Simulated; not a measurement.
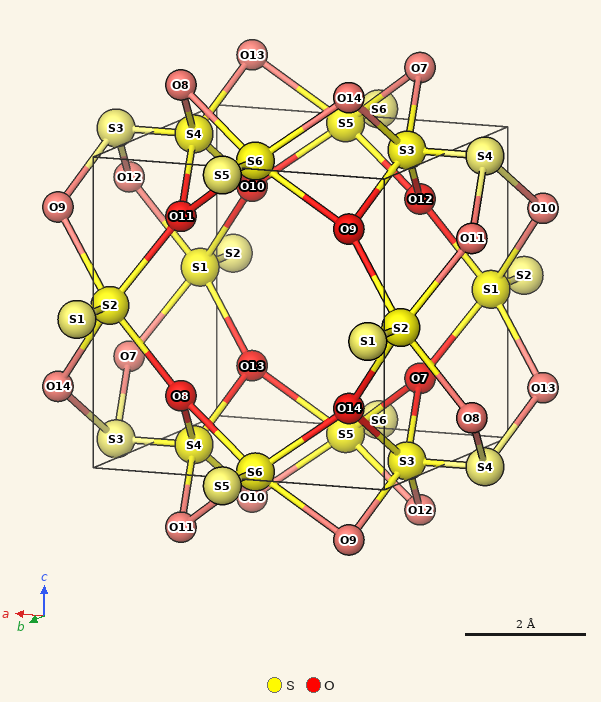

**Figure 1.** The structure as given in the input (ball-and-stick view of the cell of the calculation, seen at an oblique angle; neighbours outside the cell are drawn fainter; atoms are numbered from 1 in the order of the input). Near neighbours in the crystal (not all of them lie inside the picture): S has 4 O at 1.93 Å and 1 S at 1.41 Å; O has 3 S at 1.93 Å.

**Run report: S$_{3}$O$_{4}$, field-gradient calculation**

System: S$_{3}$O$_{4}$ (Pmmm, 14 atoms in the cell).
Method: DFT, PBE, plane-wave PAW, default files, scalar-relativistic, no spin polarisation.

The structure derives from an entry of the Crystallography Open Database. Figures and captions count atoms from 1; the log counts them from 0 in places.

Input file
```yaml
crystal:
  lattice:
    - [5.2785, 0.0, 0.0]
    - [0.0, 5.2785, 0.0]
    - [0.0, 0.0, 5.2785]
  atoms:
    - { symbol: S, position: [0.0, 0.134, 0.5] }
    - { symbol: S, position: [0.0, 0.866, 0.5] }
    - { symbol: S, position: [0.134, 0.5, 0.0] }
    - { symbol: S, position: [0.866, 0.5, 0.0] }
    - { symbol: S, position: [0.5, 0.134, 0.0] }
    - { symbol: S, position: [0.5, 0.866, 0.0] }
    - { symbol: O, position: [0.2114, 0.2114, 0.2114] }
    - { symbol: O, position: [0.7886, 0.7886, 0.2114] }
    - { symbol: O, position: [0.2114, 0.7886, 0.7886] }
    - { symbol: O, position: [0.7886, 0.2114, 0.7886] }
    - { symbol: O, position: [0.7886, 0.7886, 0.7886] }
    - { symbol: O, position: [0.2114, 0.2114, 0.7886] }
    - { symbol: O, position: [0.7886, 0.2114, 0.2114] }
    - { symbol: O, position: [0.2114, 0.7886, 0.2114] }
kpoints:
  mp_grid: { grid: [6, 6, 6] }
scf:
  occupations: { method: fermi_dirac, width: 0.05 }
hamiltonian:
  xc: pbe
  pseudopotentials: { kind: paw }
output:
  forces: true
  stress: true
  populations: true
  efg:
    quadrupole_moments_barn: { S: -0.0694, O: -0.02558 }
    contact_densities: true
```

Hardware: 1 thread of Arm Neoverse V2, 112 GiB of memory available, shared host.

Launch command:
```bash
dft run input.yaml --threads 1 --pin off --max-ram 3072MiB --backend cpu --events-out ev --progress --plain --runs-dir out
```

Log
```
Engine: dft, aarch64-unknown-linux-gnu
Pseudopotentials: kind: paw
Pseudopotential: S, paw, valence charge 6, recommended cutoff 420 eV (normal), S.paw
Pseudopotential: O, paw, valence charge 6, recommended cutoff 420 eV (normal), O.paw
Functional definition: PBE
  parameter kappa = 0.804
  parameter beta = 0.06672455060314922
  exchange = pbe_x(kappa = kappa, mu = beta*pi^2/3)
  correlation = pbe_c(beta = beta)
Crystal: 14 atoms, lattice volume = 147.073 Å³
Basis set: ecut = 420 eV, 2897 PW (Γ), exchange–correlation on 72×72×72 points (8 copies of the dense FFT grid, shifted against one another)
Bands: 56, of which v1, the nominal top of the filled ones, is band 42 counted from 1 (41 counted from 0)
Symmetry: 8 space group operations
Space group: Pmmm (ITA 47), of the structure as read, at distance tolerance 5.3e-5 Å
k-points: 64 of 216
Non-local potential: S, projectors of the file, l = 0: 2, l = 1: 2, l = 2: 2
Non-local potential: O, projectors of the file, l = 0: 2, l = 1: 2, l = 2: 1
PAW form: soft (Blöchl's): semilocal exchange-correlation on the pseudo side does not see the compensation charge
PAW one-centre angular grid: S, 110 points (default); XC on 64 Gauss nodes
PAW one-centre angular grid: O, 110 points (default); XC on 64 Gauss nodes
Initial density: superposition of atomic densities (neutral atoms: chi_scale 0, normalization atom), corrected by the library's trained network
Initial wavefunctions: pseudopotential atomic-orbital guess
Functional: x = pbe(κ = 0.804, μ = 0.2195149727645171), c = pbe(β = 0.06672455060314922)
SCF iter   1: F=—  HF=-9890.270259 eV  |F-HF|=—  |Δ(HF+E_count)|=         —  Δρ=3.52e-2  dr2=2.21e0  ethr=1.77e-3  ⟨swp⟩=7.4  Hψ=19158  notcnv=0  defer=97
preconditioner: auto → LDOS  [metal: Δε(μ)=0.013 eV  Ē_g=13.461 eV  σ=0.050 eV  W_gap=0.07  n_scr=32 (ndim 8)  ℏωp=28.1 eV  f_vac=0.120  D(μ)=8.19/eV (n_scr^D=80)  β→1.0]
SCF iter   2: F=—  HF=-9889.807631 eV  |F-HF|=—  |Δ(HF+E_count)|=   4.63e-1  Δρ=2.30e-2  dr2=6.28e-1  ethr=1.77e-3  ⟨swp⟩=3.0  Hψ=7052  notcnv=0  defer=188
SCF iter   3: F=—  HF=-9889.746210 eV  |F-HF|=—  |Δ(HF+E_count)|=   6.14e-2  Δρ=1.07e-2  dr2=2.50e-1  ethr=7.48e-4  ⟨swp⟩=3.0  Hψ=6402  notcnv=0  defer=188
SCF iter   4: F=—  HF=-9889.706334 eV  |F-HF|=—  |Δ(HF+E_count)|=   3.99e-2  Δρ=5.39e-3  dr2=5.57e-2  ethr=2.98e-4  ⟨swp⟩=2.0  Hψ=4123  notcnv=0  defer=188
SCF iter   5: F=—  HF=-9889.697258 eV  |F-HF|=—  |Δ(HF+E_count)|=   9.08e-3  Δρ=1.45e-3  dr2=2.90e-3  ethr=6.64e-5  ⟨swp⟩=2.4  Hψ=5389  notcnv=0  defer=186
SCF iter   6: F=—  HF=-9889.696964 eV  |F-HF|=—  |Δ(HF+E_count)|=   2.94e-4  Δρ=5.21e-4  dr2=4.28e-4  ethr=3.45e-6  ⟨swp⟩=2.5  Hψ=5483  notcnv=0  defer=186
SCF iter   7: F=—  HF=-9889.696904 eV  |F-HF|=—  |Δ(HF+E_count)|=   6.04e-5  Δρ=1.80e-4  dr2=5.01e-5  ethr=5.09e-7  ⟨swp⟩=2.3  Hψ=5230  notcnv=0  defer=186
SCF iter   8: F=—  HF=-9889.696856 eV  |F-HF|=—  |Δ(HF+E_count)|=   4.81e-5  Δρ=5.24e-5  dr2=3.28e-6  ethr=5.97e-8  ⟨swp⟩=2.1  Hψ=5650  notcnv=0  defer=186
SCF iter   9: F=—  HF=-9889.696856 eV  |F-HF|=—  |Δ(HF+E_count)|=   2.69e-7  Δρ=2.21e-5  dr2=6.72e-7  ethr=3.91e-9  ⟨swp⟩=2.0  Hψ=5432  notcnv=0  defer=186
SCF iter  10: F=-9889.696856 eV  HF=-9889.696856 eV  |F-HF|=1.84e-8  |Δ(HF+E_count)|=   8.07e-8  Δρ=7.24e-6  dr2=5.13e-8  ethr=1.19e-10  ⟨swp⟩=11.7  Hψ=18822  notcnv=0
SCF 1 converged in 10 iterations: F = -9889.696856 eV  dr2 = 5.13e-8
  greatest PAW one-centre occupation: 0.917 electrons in one spin orbital (limit 2), on the S atom at site 5 (counted from 0), in its partial waves of l = 0
```

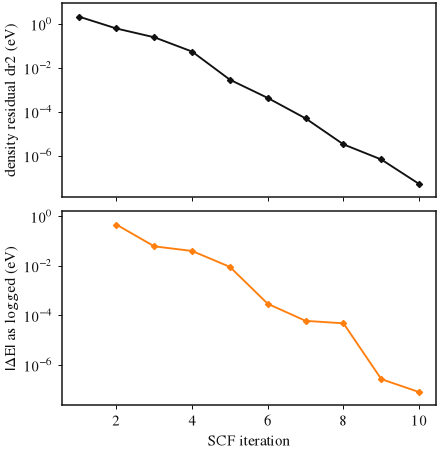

**Figure 2.** Convergence of the self-consistent field: density residual dr2 and size of the energy change against the SCF iteration. The residual falls at every step.

```
SCF converged after 10 iterations
Free energy (F): -9889.696856 eV
Harris-Foulkes:  -9889.696856 eV  (|F-HF|=1.84e-8)
Internal energy: -9889.612509 eV  (E = F + TS)
E sigma→0 (E₀):  -9889.654683 eV
Entropy (-TS):   -0.084347 eV (-6.025 meV/atom)
Fermi energy:    8.970461 eV
--- Per-component energies (eV) ---
  E_band       = -29.766131
  E_kinetic    = 2155.064287
  E_local      = -4467.911428  (includes V_loc(G=0)·N_el)
  E_nonlocal   = 574.859602
  E_hartree    = 1670.347571
  E_xc         = -1202.033269
  E_vxc        = -1316.293989  (∫ρ·V_xc dr)
  E_paw        = -4867.830038  (= ΣΔE_a)
  E_vpaw       = -316.197564  (= ΣTr[D̂ρ^β])
  E_aug_tail   = 0.018490  (compensation charges beyond the density's cutoff)
  E_ewald      = -3752.127724
  E_smearing   = -0.084347  (= −TS)
  E_closure    = -0.000000  (closes the sum)
  Σ components = -9889.696856   (vs F -9889.696856, Δ=0.00e0)
--- Forces (eV/Å), atoms counted from 1 ---
  atom   1  S      0.00000000    50.52355758     0.00000000
  atom   2  S      0.00000000   -50.52355758     0.00000000
  atom   3  S     48.93058204     0.00000000     0.00000000
  atom   4  S    -48.93058204     0.00000000     0.00000000
  atom   5  S      0.00000000    49.57088064     0.00000000
  atom   6  S      0.00000000   -49.57088064     0.00000000
  atom   7  O      1.66523401     0.88910694     2.44134711
  atom   8  O     -1.66523401    -0.88910694     2.44134711
  atom   9  O      1.66523401    -0.88910694    -2.44134711
  atom  10  O     -1.66523401     0.88910694    -2.44134711
  atom  11  O     -1.66523401    -0.88910694    -2.44134711
  atom  12  O      1.66523401     0.88910694    -2.44134711
  atom  13  O     -1.66523401     0.88910694     2.44134711
  atom  14  O      1.66523401    -0.88910694     2.44134711
  max |Σ_I F_I| component: 1.39e-14 eV/Å
--- Stress (GPa, compression-positive) ---
      112.465802       0.000000       0.000000
        0.000000     191.782192       0.000000
        0.000000       0.000000      33.763069
  P = ⅓ Tr σ = 112.6704 GPa (1126.704 kbar)
--- PAW observables at the nuclei: V_zz in 10²¹ V/m², potentials from the cell's mean, atoms counted from 1 ---
  atom   1  S  V_zz =   -18.525565   η = 0.6498   by run symmetry: allowed   C_q = +31.0875 MHz
            electrostatic potential = -1632.765877 V   contact ρ = 19776.226021 e/Å³
  atom   2  S  V_zz =   -18.525565   η = 0.6498   by run symmetry: allowed   C_q = +31.0875 MHz
            electrostatic potential = -1632.765877 V   contact ρ = 19776.226021 e/Å³
  atom   3  S  V_zz =   -19.824941   η = 0.5665   by run symmetry: allowed   C_q = +33.2679 MHz
            electrostatic potential = -1633.254367 V   contact ρ = 19774.329486 e/Å³
  atom   4  S  V_zz =   -19.824941   η = 0.5665   by run symmetry: allowed   C_q = +33.2679 MHz
            electrostatic potential = -1633.254367 V   contact ρ = 19774.329486 e/Å³
  atom   5  S  V_zz =   -19.338565   η = 0.6058   by run symmetry: allowed   C_q = +32.4517 MHz
            electrostatic potential = -1633.051921 V   contact ρ = 19775.332249 e/Å³
  atom   6  S  V_zz =   -19.338565   η = 0.6058   by run symmetry: allowed   C_q = +32.4517 MHz
            electrostatic potential = -1633.051921 V   contact ρ = 19775.332249 e/Å³
  atom   7  O  V_zz =   -17.510107   η = 0.6305   by run symmetry: allowed   C_q = +10.8304 MHz
            electrostatic potential = -623.265960 V   contact ρ = 2165.067530 e/Å³
  atom   8  O  V_zz =   -17.510107   η = 0.6305   by run symmetry: allowed   C_q = +10.8304 MHz
            electrostatic potential = -623.265960 V   contact ρ = 2165.067530 e/Å³
  atom   9  O  V_zz =   -17.510107   η = 0.6305   by run symmetry: allowed   C_q = +10.8304 MHz
            electrostatic potential = -623.265960 V   contact ρ = 2165.067530 e/Å³
  atom  10  O  V_zz =   -17.510107   η = 0.6305   by run symmetry: allowed   C_q = +10.8304 MHz
            electrostatic potential = -623.265960 V   contact ρ = 2165.067530 e/Å³
  atom  11  O  V_zz =   -17.510107   η = 0.6305   by run symmetry: allowed   C_q = +10.8304 MHz
            electrostatic potential = -623.265960 V   contact ρ = 2165.067530 e/Å³
  atom  12  O  V_zz =   -17.510107   η = 0.6305   by run symmetry: allowed   C_q = +10.8304 MHz
            electrostatic potential = -623.265960 V   contact ρ = 2165.067530 e/Å³
  atom  13  O  V_zz =   -17.510107   η = 0.6305   by run symmetry: allowed   C_q = +10.8304 MHz
            electrostatic potential = -623.265960 V   contact ρ = 2165.067530 e/Å³
  atom  14  O  V_zz =   -17.510107   η = 0.6305   by run symmetry: allowed   C_q = +10.8304 MHz
            electrostatic potential = -623.265960 V   contact ρ = 2165.067530 e/Å³
--- Band table (eV; the first three rows and the last of 64) ---
  k-point 0: bands = ["-15.4178", "-12.8293", "-12.4800", "-12.0511", "-11.7769", "-11.3457", "-10.2455", "-9.9062", "-9.6239", "-8.5665", "-7.9129", "-4.5528", "-3.1425", "-1.7698", "-1.4676", "-1.3611", "-1.3270", "-1.1684", "0.8960", "0.9013", "1.4833", "2.4184", "2.6803", "2.7539", "3.6061", "4.1622", "4.6013", "4.9955", "5.1855", "5.3868", "5.6810", "5.7389", "5.7853", "5.7989", "6.7570", "7.2623", "7.4241", "7.5349", "7.6086", "8.4042", "8.6502", "8.8164", "8.8972", "9.0335", "9.2984", "9.3126", "9.4279", "12.1358", "12.6095", "13.7599", "14.6560", "14.8056", "16.2769", "16.3364", "16.4548", "17.0296"]
  k-point 1: bands = ["-15.3452", "-13.1687", "-12.5012", "-11.9939", "-11.7397", "-10.9041", "-10.2170", "-10.0455", "-9.7105", "-8.6182", "-8.0751", "-4.2745", "-2.9706", "-2.1757", "-1.6252", "-1.3703", "-1.2646", "-0.4978", "0.8862", "1.1080", "1.1116", "2.0931", "2.4696", "3.2007", "3.4863", "4.0408", "4.6089", "4.9561", "5.2398", "5.4075", "5.5601", "5.5908", "5.7370", "5.8059", "6.7324", "7.2639", "7.3024", "7.3667", "7.5115", "8.2975", "8.4537", "8.9343", "9.1998", "9.2392", "9.2530", "9.3864", "9.4373", "12.6629", "12.9288", "13.8201", "14.8937", "15.0080", "16.2952", "16.3867", "16.4302", "17.0227"]
  k-point 2: bands = ["-15.1573", "-13.7100", "-12.5063", "-11.8570", "-11.6570", "-10.3326", "-10.1547", "-10.1073", "-9.8871", "-8.7260", "-8.5321", "-3.5927", "-2.6305", "-2.5844", "-1.7525", "-1.6038", "-0.8946", "0.1142", "0.3430", "0.9878", "1.6479", "1.6564", "2.5653", "3.3236", "3.5523", "3.5569", "4.2173", "4.5479", "4.6254", "5.2284", "5.5818", "5.8602", "5.9268", "6.5009", "6.6947", "6.8872", "7.3313", "7.3473", "7.3790", "8.1221", "8.1368", "8.6350", "8.8563", "9.2350", "9.5110", "9.8241", "10.0831", "13.6316", "13.7994", "13.9563", "15.5084", "15.5217", "16.1109", "16.3147", "16.3660", "16.8810"]
  k-point 63: bands = ["-13.9935", "-13.9872", "-13.8725", "-12.4450", "-11.3652", "-10.7190", "-10.1606", "-9.2534", "-9.0754", "-9.0474", "-8.9091", "-2.8229", "-1.9569", "-1.8477", "-1.5061", "-1.3675", "-0.5895", "-0.4962", "0.2931", "0.6155", "1.0292", "1.2128", "2.8781", "3.0189", "3.0633", "3.0915", "3.6812", "4.1911", "4.7280", "4.7654", "4.8326", "5.1813", "5.5391", "5.8057", "6.4883", "6.5160", "8.3122", "8.7580", "8.9068", "8.9777", "9.0279", "9.0279", "9.1023", "9.1435", "9.1461", "9.2023", "9.6570", "12.9512", "13.3539", "13.8763", "14.9848", "15.0059", "15.2273", "15.5113", "17.0684", "17.4459"]
--- Löwdin populations: 14 sites ---
  site symbol       q [e]
     0      S      4.7669
     1      S      4.7669
     2      S      4.8666
     3      S      4.8666
     4      S      4.8253
     5      S      4.8253
     6      O      6.6127
     7      O      6.6127
     8      O      6.6127
     9      O      6.6127
    10      O      6.6127
    11      O      6.6127
    12      O      6.6127
    13      O      6.6127
  spilling = 0.025962 (of n_electrons = 84.000000)
```

File populations.tsv
```
# site	symbol	l	j	q
# orbitals = lowdin
# n_electrons = 84.000000
# spilling = 0.025962
0	S	0_3S	-	1.420538
0	S	1_3P	-	3.346379
1	S	0_3S	-	1.420538
1	S	1_3P	-	3.346379
2	S	0_3S	-	1.424027
2	S	1_3P	-	3.442551
3	S	0_3S	-	1.424027
3	S	1_3P	-	3.442551
4	S	0_3S	-	1.418430
4	S	1_3P	-	3.406897
5	S	0_3S	-	1.418430
5	S	1_3P	-	3.406897
6	O	0_2S	-	1.910016
6	O	1_2P	-	4.702679
7	O	0_2S	-	1.910016
7	O	1_2P	-	4.702679
8	O	0_2S	-	1.910016
8	O	1_2P	-	4.702679
9	O	0_2S	-	1.910016
9	O	1_2P	-	4.702679
10	O	0_2S	-	1.910016
10	O	1_2P	-	4.702679
11	O	0_2S	-	1.910016
11	O	1_2P	-	4.702679
12	O	0_2S	-	1.910016
12	O	1_2P	-	4.702679
13	O	0_2S	-	1.910016
13	O	1_2P	-	4.702679
```

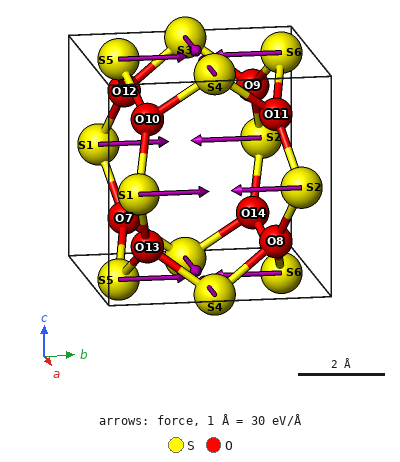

**Figure 3.** Forces on the atoms as pink arrows (ball-and-stick view of the cell of the calculation, seen slightly off an axis; atoms are numbered from 1 in the order of the input); the smallest are left out. The largest act on S1, S2 (50.52 eV/Å); S5, S6 (49.57 eV/Å); S3, S4 (48.93 eV/Å). The geometry is not a stationary point of this energy.

Summary

| quantity | value |
| --- | --- |
| outcome | converged |
| space group (tolerance 0.01 Å) | Pmmm (47) |
| electrons treated | 84 |
| free energy | −9889.6969 eV |
| Fermi energy | 8.970 eV |
| pressure | 112.67 GPa |
| field gradient V_zz (10²¹ V/m²) | S −18.53, S −18.53, S −19.82, S −19.82, S −19.34, S −19.34, O −17.51, O −17.51 (the first 8 of 14 sites) |
| largest force (length of the vector) | 50.524 eV/Å |
| wall time | 51 s |
| peak memory | 0.61 GiB |

Notes

The source structure is a doubtful database entry.
